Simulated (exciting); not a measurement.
System: Cu.

The calculation's input:

```
<input>
  <title>Cu</title>
  <structure speciespath="./" tshift="false">
    <crystal scale="1">
      <basevect>0.000000000000 3.415679970261 3.415679970261</basevect>
      <basevect>3.415679970261 0.000000000000 3.415679970261</basevect>
      <basevect>3.415679970261 3.415679970261 0.000000000000</basevect>
    </crystal>
    <species speciesfile="Cu.xml" rmt="2">
      <atom coord="0.000000000000 0.000000000000 0.000000000000"/>
    </species>
  </structure>
  <groundstate do="fromscratch" ngridk="13 13 13" rgkmax="9" gmaxvr="14" lmaxapw="10" lmaxmat="10" lmaxvr="8" xctype="GGA_PBE" stype="Gaussian" swidth="0.00055124" nempty="12" ValenceRelativity="iora*" epsengy="1e-05" epspot="1e-05" maxscl="60" tforce="true" outputlevel="normal"/>
  <properties>
    <chargedensityplot>
      <plot3d>
        <box grid="13 13 13">
          <origin coord="0 0 0"/>
          <point coord="1 0 0"/>
          <point coord="0 1 0"/>
          <point coord="0 0 1"/>
        </box>
      </plot3d>
    </chargedensityplot>
    <elfplot>
      <plot3d>
        <box grid="13 13 13">
          <origin coord="0 0 0"/>
          <point coord="1 0 0"/>
          <point coord="0 1 0"/>
          <point coord="0 0 1"/>
        </box>
      </plot3d>
    </elfplot>
    <exccplot>
      <plot3d>
        <box grid="13 13 13">
          <origin coord="0 0 0"/>
          <point coord="1 0 0"/>
          <point coord="0 1 0"/>
          <point coord="0 0 1"/>
        </box>
      </plot3d>
    </exccplot>
  </properties>
</input>
```

Launched as:

```sh
OMP_NUM_THREADS=1 exciting_smp
```

Below, planes, directions and counts refer to the conventional cell (a = 3.62 Å, b = 3.62 Å, c = 3.62 Å, α = 90.00°, β = 90.00°, γ = 90.00°).

Space group Fm-3m.

Theory: exciting sodium, Kohn-Sham DFT of a periodic cell, PBE, all-electron LAPW+lo, shipped species files.

### What will maps of the electron density and electron localisation function show?

Cu–Cu (2.56 Å): the density is about 0.27 e/Å³ at the midpoint; the ELF is about 0.25 at the midpoint; no shared electron pair shows on this line.

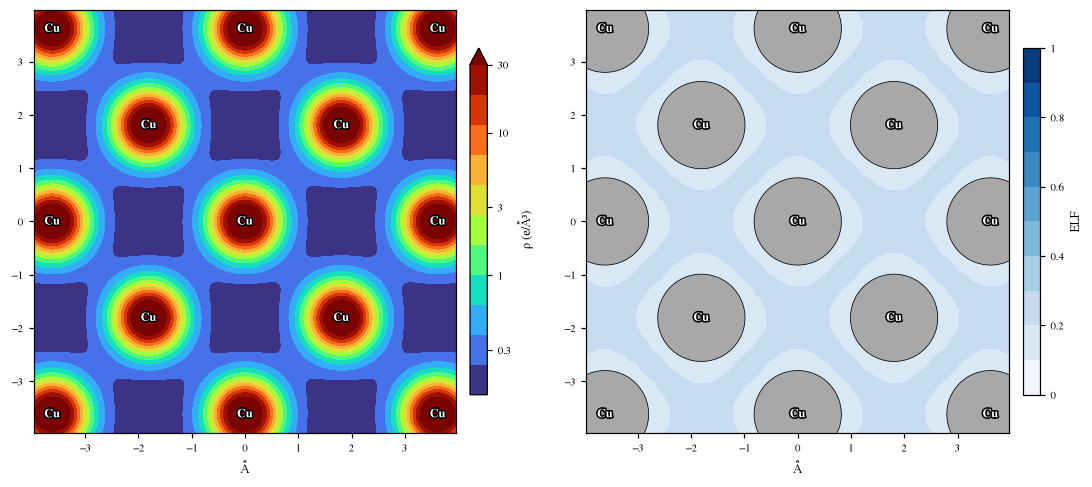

Computed electron density and electron localisation function on the (010) plane of the conventional cell, in this order. Grey discs cover the atomic cores in the ELF map. 

The PBE single point behind this needed 33 s on one thread of Arm Neoverse V2. The host was shared with other jobs.
